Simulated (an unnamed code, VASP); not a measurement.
## SiRu: VASP beside the unnamed code

One calculation is typed for both programs; each brings its own data sets and cutoff. How far apart do they land? The cell comes out of the VASP series on this material, whose earlier steps may have relaxed, scaled or displaced it; both programs get it as it stands.

Main program and level: unnamed code; plane waves, with VASP 6.6.1 beside it; relaxation of cell and atoms at PBEsol.

**1. Starting point**

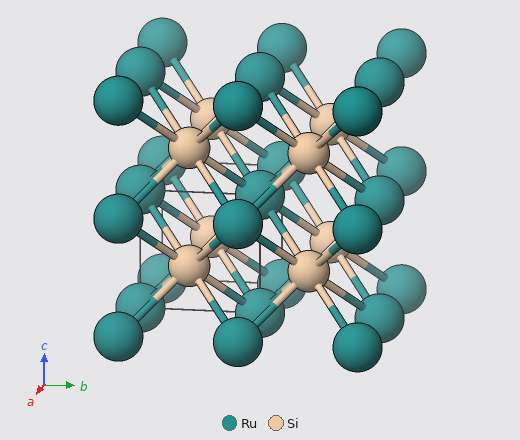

The starting structure, seen slightly off an axis (ruthenium teal, silicon light orange). 2×2×2 cells are drawn. Some periodic images of atoms are drawn too.

As a file:

```cif
data_structure
_symmetry_space_group_name_H-M 'Pm-3m'
_symmetry_Int_Tables_number 221
_cell_length_a 2.9103
_cell_length_b 2.9103
_cell_length_c 2.9103
_cell_angle_alpha 90.000
_cell_angle_beta 90.000
_cell_angle_gamma 90.000
_cell_volume 24.65
loop_
_atom_site_label
_atom_site_type_symbol
_atom_site_symmetry_multiplicity
_atom_site_Wyckoff_symbol
_atom_site_fract_x
_atom_site_fract_y
_atom_site_fract_z
_atom_site_occupancy
Ru1 Ru 1 a 0.00000 0.00000 0.00000 1
Si1 Si 1 b 0.50000 0.50000 0.50000 1
```

**2. VASP: relaxation of cell and atoms, PBEsol**

The relaxed volume is the usual yardstick between codes: its relative difference is about their pressure difference at one cell divided by the bulk modulus.

Lines of VASP's logs that name or quote its potential files are left out.

INCAR

```
SYSTEM = SiRu
PREC = Accurate
ENCUT = 450
EDIFF = 1E-06
NELM = 100
ISMEAR = 0
SIGMA = 0.05
LREAL = .FALSE.
ALGO = Normal
GGA = PS
NBANDS = 15
LASPH = .TRUE.
LORBIT = 11
LWAVE = .FALSE.
LCHARG = .FALSE.
KPAR = 4
IBRION = 2
NSW = 50
ISIF = 3
EDIFFG = -0.006
```

POSCAR

```
SiRu
1.0
    2.9103264662      0.0000000000      0.0000000000
    0.0000000000      2.9103264662      0.0000000000
    0.0000000000      0.0000000000      2.9103264662
Ru Si
1 1
Direct
    0.0000000000      0.0000000000      0.0000000000
    0.5000000000      0.5000000000      0.5000000000
```

KPOINTS

```
Automatic mesh
0
Gamma
12 12 12
0 0 0
```

PAW data sets: Ru_pv and Si (PBE family, release 64).

Started as:

```console
mpirun -np 4 vasp_std
```

Numbers of over 12 decimals in the logs are rounded to 6 here.

Log:

```text
[banner, memory and clock lines left out]
running    4 mpi-ranks, on    1 nodes
 distrk:  each k-point on    1 cores,    4 groups
 distr:  one band on    1 cores,    1 groups

 POSCAR found type information on POSCAR RuSi
 POSCAR found :  2 types and       2 ions
|                                                                             |
|               ----> ADVICE to this user running VASP <----                  |
|                                                                             |
|     You enforced a specific xc type in the INCAR file but a different       |
|     [... a line on the potential file left out ...]
|     I HOPE YOU KNOW WHAT YOU ARE DOING!                                     |
|                                                                             |

 LDA part: xc-table for (Slater+PW92), standard interpolation
 POSCAR, INCAR and KPOINTS ok, starting setup
 FFT: planning ... GRIDC
 FFT: planning ... GRID_SOFT
 FFT: planning ... GRID
 WAVECAR not read
 entering main loop
       N       E                     dE             d eps       ncg     rms          rms(c)
DAV:   1     0.108918530442E+03    0.10892E+03   -0.94391E+03  2544   0.107E+03
DAV:   2    -0.163184347459E+02   -0.12524E+03   -0.12108E+03  2940   0.302E+02
DAV:   3    -0.181529757096E+02   -0.18345E+01   -0.18240E+01  3080   0.381E+01
DAV:   4    -0.181647173156E+02   -0.11742E-01   -0.11739E-01  3029   0.314E+00
DAV:   5    -0.181649748805E+02   -0.25756E-03   -0.25755E-03  3330   0.342E-01    0.182E+01
DAV:   6    -0.174915189336E+02    0.67346E+00   -0.33424E+00  2793   0.201E+01    0.412E+00
DAV:   7    -0.173692387427E+02    0.12228E+00   -0.34999E-01  2702   0.672E+00    0.399E+00
DAV:   8    -0.173446983848E+02    0.24540E-01   -0.53133E-02  2947   0.183E+00    0.347E-01
DAV:   9    -0.173446202226E+02    0.78162E-04   -0.10770E-03  3168   0.215E-01    0.255E-01
DAV:  10    -0.173445882138E+02    0.32009E-04   -0.26268E-04  2877   0.184E-01    0.360E-02
DAV:  11    -0.173445762852E+02    0.11929E-04   -0.28700E-05  3122   0.624E-02    0.129E-02
DAV:  12    -0.173445758571E+02    0.42801E-06   -0.27251E-07  2121   0.497E-03
   1 F= -.17344576E+02 E0= -.17344230E+02  d E =-.173446E+02
 curvature:   0.00 expect dE= 0.000E+00 dE for cont linesearch  0.000E+00
 trial: gam= 0.00000 g(F)=  0.000E+00 g(S)=  0.367E-07 ort = 0.000E+00 (trialstep = 0.100E+01)
 search vector abs. value=  0.368E-07
 reached required accuracy - stopping structural energy minimisation
```

Hardware: 4 MPI ranks of AMD EPYC 9R45 (Zen 5), shared host.

OUTCAR, selected parts (step 2):

```text
ion  position               nearest neighbor table
   1  0.000  0.000  0.000-   2 2.52   2 2.52   2 2.52   2 2.52   2 2.52   2 2.52   2 2.52   2 2.52

  LATTYP: Found a simple cubic cell.
 ALAT       =     2.9103264662

 Subroutine GETGRP returns: Found 48 space group operations
 (whereof 48 operations were pure point group operations)

The static configuration has the point symmetry O_h .

 Found     84 irreducible k-points:

   k-points           NKPTS =     84   k-points in BZ     NKDIM =     84   number of bands    NBANDS=     15

   dimension x,y,z NGX =    20 NGY =   20 NGZ =   20
   dimension x,y,z NGXF=    40 NGYF=   40 NGZF=   40

   ENCUT  =  450.0 eV  33.07 Ry    5.75 a.u.   5.03  5.03  5.03*2*pi/ulx,y,z

   NELECT =      18.0000    total number of electrons

 k-points in reciprocal lattice and weights: Automatic mesh
   0.00000000  0.00000000  0.00000000       0.001
   0.08333333  0.00000000  0.00000000       0.003
   0.16666667  0.00000000  0.00000000       0.003
   0.25000000  0.00000000  0.00000000       0.003
   0.33333333  0.00000000  0.00000000       0.003
   0.41666667  0.00000000  0.00000000       0.003
   0.50000000  0.00000000  0.00000000       0.002
   0.08333333  0.08333333  0.00000000       0.007
   0.16666667  0.08333333  0.00000000       0.014
[...]
0.50000000  0.50000000  0.41666667       0.003
   0.50000000  0.50000000  0.50000000       0.001

 average (electrostatic) potential at core
       1 -66.2690       2 -76.4079

 E-fermi :  13.4706

 k-point     1 :       0.0000    0.0000    0.0000
  band No.  band energies     occupation
    ...
      5       8.2296      2.00000
      6       8.2296      2.00000
      7      12.5482      2.00000
      8      12.5482      2.00000
      9      12.5482      2.00000
     10      16.0979      0.00000
     11      16.0979      0.00000
     12      16.0979      0.00000
     13      22.9023      0.00000
     14      22.9023      0.00000
    ...

 k-point     2 :       0.0833    0.0000    0.0000
  band No.  band energies     occupation
    ...
      5       8.2425      2.00000
      6       8.2862      2.00000
      7      12.2588      2.00000
      8      12.2588      2.00000
      9      12.5701      2.00000
     10      15.6122      0.00000
     11      16.4848      0.00000
     12      16.4848      0.00000
     13      22.5555      0.00000
     14      23.2720      0.00000
    ...

 k-point     3 :       0.1667    0.0000    0.0000
  band No.  band energies     occupation
    ...
      5       8.1847      2.00000
      6       8.4466      2.00000
      7      11.6469      2.00000
      8      11.6469      2.00000
      9      12.6307      2.00000
     10      14.6986      0.00000
     11      17.3953      0.00000
     12      17.3953      0.00000
     13      21.6977      0.00000
     14      23.7357      0.00000
    ...

  Total       -0.0007120     -0.0007120     -0.0007120     -0.0000000      0.0000000     -0.0000000
  in kB       -0.0462740     -0.0462740     -0.0462740     -0.0000000      0.0000000     -0.0000000
  external PRESSURE =      -0.0462740 kB  Pullay stress =       0.0000000 kB

  energy-cutoff  :      450.00
  volume of cell :       24.65
      direct lattice vectors                 reciprocal lattice vectors
     2.910326466  0.000000000  0.000000000     0.343604064  0.000000000  0.000000000
     0.000000000  2.910326466  0.000000000     0.000000000  0.343604064  0.000000000
     0.000000000  0.000000000  2.910326466     0.000000000  0.000000000  0.343604064

 POSITION                                       TOTAL-FORCE (eV/Angst)
 -----------------------------------------------------------------------------------
      0.00000      0.00000      0.00000         0.000000      0.000000      0.000000
      1.45516      1.45516      1.45516         0.000000      0.000000      0.000000
 -----------------------------------------------------------------------------------
    total drift:                               -0.000000      0.000000     -0.000000

  FREE ENERGIE OF THE ION-ELECTRON SYSTEM (eV)
  ---------------------------------------------------
  free  energy   TOTEN  =       -17.3445758571 eV

  energy  without entropy=      -17.3438834529  energy(sigma->0) =      -17.34422966

 reached required accuracy - stopping structural energy minimisation

 total charge
# of ion       s       p       d       tot
------------------------------------------
    1        0.336   6.319   6.258  12.913
    2        0.729   0.844   0.000   1.572
--------------------------------------------------
tot          1.065   7.163   6.258  14.485

[... 3 further parts left out ...]
```

**3. The unnamed code: relaxation of cell and atoms, PBEsol**

The unnamed code runs on its default PAW (the set named soft_2) files.

The same cell, functional, mesh and smearing now go to the unnamed code, which takes its cutoff from its data sets.

input.yaml

```yaml
crystal:
  lattice:
    - [2.9103264662, 0.0, 0.0]
    - [0.0, 2.9103264662, 0.0]
    - [0.0, 0.0, 2.9103264662]
  atoms:
    - { symbol: Ru, position: [0.0, 0.0, 0.0] }
    - { symbol: Si, position: [0.5, 0.5, 0.5] }
hamiltonian:
  xc: pbesol
  pseudopotentials: { kind: paw }
kpoints:
  mp_grid: { grid: [12, 12, 12] }
scf:
  occupations: { method: gaussian, width: 0.05 }
relax:
  f_tol: 0.01
  max_steps: 60
  cell: { stress_tol: 0.05 }
output:
  forces: true
  stress: true
```

Started as:

```console
dft run input.yaml --threads 4 --pin off --max-ram 9216MiB --backend cpu --events-out ev --progress --plain --runs-dir out
```

Log:

```text
Engine: dft, aarch64-unknown-linux-gnu
Pseudopotentials: kind: paw
Pseudopotential: Ru, paw, valence charge 16, recommended cutoff 420 eV (normal), Ru.paw
Pseudopotential: Si, paw, valence charge 4, recommended cutoff 420 eV (normal), Si.paw
Functional definition: PBEsol
  exchange = pbesol_x
  correlation = pbesol_c
Crystal: 2 atoms, lattice volume = 24.650 Å³
Basis set: ecut = 420 eV, 461 PW (Γ), exchange–correlation on 40×40×40 points (8 copies of the dense FFT grid, shifted against one another)
Bands: 14, of which v1, the nominal top of the filled ones, is band 10 counted from 1 (9 counted from 0)
Symmetry: 48 space group operations
Space group: Pm-3m (ITA 221), of the structure as read, at distance tolerance 2.9e-5 Å
k-points: 84 of 1728
Non-local potential: Ru, projectors of the file, l = 0: 3, l = 1: 2, l = 2: 2, l = 3: 1
Non-local potential: Si, projectors of the file, l = 0: 2, l = 1: 2, l = 2: 2
PAW form: soft (Blöchl's): semilocal exchange-correlation on the pseudo side does not see the compensation charge
PAW frozen core: Ru, regenerated for the run's functional, and the local potential with it (the file was generated under x = pbe(κ = 0.804, μ = 0.219515), c = pbe(β = 0.066725))
PAW frozen core: Si, regenerated for the run's functional, and the local potential with it (the file was generated under x = pbe(κ = 0.804, μ = 0.219515), c = pbe(β = 0.066725))
PAW one-centre angular grid: Ru, 590 points (default); XC on 64 Gauss nodes
PAW one-centre angular grid: Si, 110 points (default); XC on 64 Gauss nodes
Initial density: superposition of atomic densities (neutral atoms: chi_scale 0, normalization atom), corrected by the library's trained network
Initial wavefunctions: pseudopotential atomic-orbital guess
Functional: x = pbesol(κ = 0.804, μ = 0.123457), c = pbesol(β = 0.046)
SCF iter   1: F=—  HF=-6439.431731 eV  |F-HF|=—  |Δ(HF+E_count)|=         —  Δρ=1.01e-2  dr2=2.84e-2  ethr=1.77e-3  ⟨swp⟩=5.2  Hψ=6550  notcnv=0
preconditioner: auto → none  [metal: Δε(μ)=0.006 eV  Ē_g=9.074 eV  σ=0.050 eV  W_gap=0.07  n_scr=6 (ndim 8)  ℏωp=25.9 eV  f_vac=0.000  D(μ)=0.49/eV (n_scr^D=0)  sad-step TF]
SCF iter   2: F=—  HF=-6439.426982 eV  |F-HF|=—  |Δ(HF+E_count)|=   4.75e-3  Δρ=5.87e-3  dr2=1.05e-2  ethr=1.42e-4  ⟨swp⟩=1.5  Hψ=1902  notcnv=0
SCF iter   3: F=—  HF=-6439.424661 eV  |F-HF|=—  |Δ(HF+E_count)|=   2.32e-3  Δρ=5.40e-4  dr2=4.68e-5  ethr=5.27e-5  ⟨swp⟩=2.2  Hψ=1767  notcnv=0
SCF iter   4: F=—  HF=-6439.424691 eV  |F-HF|=—  |Δ(HF+E_count)|=   2.97e-5  Δρ=1.30e-4  dr2=3.51e-6  ethr=2.34e-7  ⟨swp⟩=2.0  Hψ=1919  notcnv=0
iter 5 did not close the SCF: its close was put off for the readings that it lacked (scf_convergence_deferred on its scf_iter line)
SCF iter   5: F=-6439.424690 eV  HF=-6439.424690 eV  |F-HF|=2.28e-8  |Δ(HF+E_count)|=   5.25e-7  Δρ=1.49e-5  dr2=3.86e-8  ethr=1.76e-8  ⟨swp⟩=2.7  Hψ=1866  notcnv=0
SCF iter   6: F=-6439.424690 eV  HF=-6439.424690 eV  |F-HF|=1.98e-10  |Δ(HF+E_count)|=   5.65e-9  Δρ=1.75e-6  dr2=2.93e-10  ethr=1.93e-10  ⟨swp⟩=2.0  Hψ=3970  notcnv=0
SCF 1 converged in 6 iterations: F = -6439.424690 eV  dr2 = 2.93e-10
  greatest PAW one-centre occupation: 0.999 electrons in one spin orbital (limit 2), on the Ru atom at site 0 (counted from 0), in its partial waves of l = 0
relax step   1: F+E_penalty+E_count = -6439.42469048 eV  Δ(F+E_penalty+E_count) = +0.000e0 eV  max|allowed force component| = 3.040e-31 eV/Å  Δτ_max = 0.0000 Å  P = -0.172 GPa  Ω = 24.650 Å³  (6 SCF iters, dr2 threshold 1.00e-7 eV, accepted)
[...]
relax step   2: F+E_penalty+E_count = -6439.42470374 eV  Δ(F+E_penalty+E_count) = -1.326e-5 eV  max|allowed force component| = 6.574e-32 eV/Å  Δτ_max = 0.0000 Å  P = +0.023 GPa  Ω = 24.633 Å³  energy of the carried Pulay correction = +5.018e-6 eV  (6 SCF iters, dr2 threshold 7.42e-8 eV, accepted)
[...]
relax step   3: F+E_penalty+E_count = -6439.42469887 eV  Δ(F+E_penalty+E_count) = +4.873e-6 eV  max|allowed force component| = 3.657e-31 eV/Å  Δτ_max = 0.0000 Å  P = +0.023 GPa  Ω = 24.633 Å³  stress off target by 2.30e-2 GPa  SCF on the basis re-selected at this cell (its energy is not comparable with the rows above)  (8 SCF iters)
basis re-selected at this cell: Δ(F+E_penalty+E_count) = +4.873e-6 eV, ΔP = +0.000 GPa vs the last step (what re-selecting the basis moved, of the pressure what is left beyond the Pulay correction that the steps carried, after the strain that the cell walked since its last selection, with what the two solves' SCF thresholds leave and, on support functions, any second-order correction that the steps lacked; it is no m [...]
SCF converged after 8 iterations
Free energy (F): -6439.424699 eV
Harris-Foulkes:  -6439.424699 eV  (|F-HF|=1.82e-12)
Internal energy: -6439.424012 eV  (E = F + TS)
E sigma→0 (E₀):  -6439.424355 eV
Entropy (-TS):   -0.000687 eV (-0.344 meV/atom)
Fermi energy:    19.704057 eV
--- Per-component energies (eV) ---
  E_band       = -65.454943
  E_kinetic    = 563.670270
  E_local      = -1643.110122  (includes V_loc(G=0)·N_el)
  E_nonlocal   = 370.247908
  E_hartree    = 579.997994
  E_xc         = -247.849189
  E_vxc        = -290.435144  (∫ρ·V_xc dr)
  E_paw        = -3898.997723  (= ΣΔE_a)
  E_vpaw       = -225.823614  (= ΣTr[D̂ρ^β])
  E_aug_tail   = -0.000225  (compensation charges beyond the density's cutoff)
  E_ewald      = -2163.667782
  E_core_change = 0.284857  (= ΣΔE_core)
  E_smearing   = -0.000687  (= −TS)
  E_closure    = 0.000000  (closes the sum)
  Σ components = -6439.424699   (vs F -6439.424699, Δ=0.00e0)
--- Forces (eV/Å), atoms counted from 1 ---
  atom   1  Ru    -0.00000000    -0.00000000    -0.00000000
  atom   2  Si     0.00000000    -0.00000000    -0.00000000
  max |Σ_I F_I| component: 7.15e-31 eV/Å
--- Stress (GPa, compression-positive) ---
        0.022979       0.000000      -0.000000
        0.000000       0.022979      -0.000000
       -0.000000      -0.000000       0.022979
  P = ⅓ Tr σ = 0.0230 GPa (0.230 kbar)
--- Relaxed structure (2 steps of the walk, 2 accepted, 1 SCFs on fresh bases) ---
  F+E_penalty+E_count = -6439.42469887 eV   max|allowed force component| = 3.657e-31 eV/Å   (the final SCF, on the basis selected at the relaxed cell)
  cell:  # Å, volume = 24.6328 Å³
    - [2.909630, 0.0, 0]
    - [0.0, 2.909630, 0]
    - [0, 0, 2.909630]
  atoms:
    - { symbol: Ru, position: [0, 0, 0] }
    - { symbol: Si, position: [0.5, 0.5, 0.5] }
```

Run time: 1.4 s. Hardware: 4 threads of Arm Neoverse V2, shared host; peak memory 0.31 GiB.

**4. Differences**

Known differences besides the PAW data sets themselves: both relaxations stop at a tolerance, which leaves soft axes loose, and VASP keeps its plane-wave basis; the data sets hold 20 valence electrons in the unnamed code (default PAW (the set named soft_2) files) and 18 in VASP; the cutoff is 420 eV in the unnamed code and 450 eV in VASP; the unnamed code makes its cores anew for this functional, VASP keeps those of its PBE data sets; the unnamed code adds a Pulay correction to the stress that steers its cell, VASP none. Total energies have different zeros and are not compared.

The two programs side by side:

```csv
quantity,unnamed code,VASP,difference
volume (Å³),24.63,24.65,-0.07 %
"edge a after relaxation, in the typed setting (Å)",2.910,2.910,-0.02 %
```

The walks stopped with 0.02 GPa left in the unnamed code and 0.00 GPa in VASP; each walk ends within a tolerance, so the volume difference is uncertain by about these residues over the bulk modulus, most in soft cells.

**5. Summary of results**

```yaml
difference_in_volume_relaxation_of_cell_and_atoms_pbesol: -0.072 %
```

In words: The difference in volume is -0.072 % (relaxation of cell and atoms, PBEsol), within the 1.2 % picked in this series as the mark of a large difference, as far as the stopping tolerances let one tell. Differences of this kind measure data sets and numerical settings, not the functional's error against experiment.

[Lines on the potential files, build, host, timing and source positions are cut from VASP's logs without a mark.]

[Logs are printed without paths, hosts, clocks, repeated set-up lines and the standing remarks that a program may print on its own settings, such as how far it seeks lower states.]

[Hosts, paths, dates, database ids (printed as entryN), source tags and the programs' standing remarks are cut or masked in the printed files.]
